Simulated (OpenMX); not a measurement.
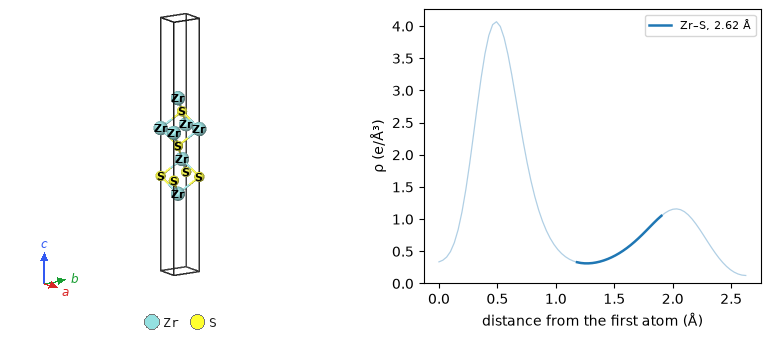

The picture shows: Zr4S3 (slab). Valence charge density (pseudo) along straight lines between neighbouring atoms. Thin, pale parts lie inside the atomic spheres. The structure is drawn too.

Not relaxed (largest force 1.3 eV/Å).

The calculation used OpenMX 3.8.5, Kohn-Sham DFT of a periodic cell, PBE, OpenMX 2013 PBE set.

Core electrons are replaced by pseudopotentials, and the valence fields are smoothed inside the atomic spheres.

The calculation's input:

```
System.CurrrentDirectory             ./
System.Name                          Zr4S3
DATA.PATH                            ./DFT_DATA13
level.of.stdout                      1
level.of.fileout                     1
Species.Number                       3
<Definition.of.Atomic.Species
  Zr  Zr7.0-s3p2d2           Zr_PBE13
  S   S7.0-s2p2d1f1          S_PBE13
  E   H7.0-s2p1              E
Definition.of.Atomic.Species>

Atoms.Number                         9
Atoms.SpeciesAndCoordinates.Unit     FRAC
<Atoms.SpeciesAndCoordinates
    1  Zr    0.6666666667    0.3333333333    0.3112902904   6.000  6.000
    2  S     0.0000000000    0.0000000000    0.3741935269   3.000  3.000
    3  Zr    0.3333333333    0.6666666667    0.4370967635   6.000  6.000
    4  S     0.6666666667    0.3333333333    0.5000000000   3.000  3.000
    5  Zr    0.0000000000    0.0000000000    0.5629032365   6.000  6.000
    6  S     0.3333333333    0.6666666667    0.6258064731   3.000  3.000
    7  Zr    0.6666666667    0.3333333333    0.6887097096   6.000  6.000
    8  E     0.6666666667    0.3333333333    0.7800215281   0.000  0.000
    9  E     0.6666666667    0.3333333333    0.2199784719   0.000  0.000
Atoms.SpeciesAndCoordinates>

Atoms.UnitVectors.Unit               Ang
<Atoms.UnitVectors
     3.7123106012   -0.0000000000    0.0000000000
    -1.8561553006    3.2149552874   -0.0000000000
     0.0000000000    0.0000000000   24.0932667397
Atoms.UnitVectors>

scf.XcType                           GGA-PBE
scf.SpinPolarization                 off
scf.ElectronicTemperature            580.226
scf.energycutoff                     400.0
scf.maxIter                          100
scf.EigenvalueSolver                 band
scf.Kgrid                            9 9 1
scf.Mixing.Type                      rmm-diisk
scf.Init.Mixing.Weight               0.05
scf.Min.Mixing.Weight                0.001
scf.Max.Mixing.Weight                0.3
scf.Mixing.History                   25
scf.Mixing.StartPulay                8
scf.criterion                        1.0e-8
MD.Type                              nomd
```

Command:

```sh
openmx Zr4S3.dat -nt 1 > Zr4S3.std
```

Question: What can be read from the curves?

Answer: Zr–S (2.62 Å): ρ at the midpoint is about 0.32 e/Å³.

A run of the PBE single point behind this (7 atoms in its input) took 9.8 min of wall time on one thread of Intel Xeon Platinum 8259CL (Skylake/Cascade Lake). The host was shared with other jobs.
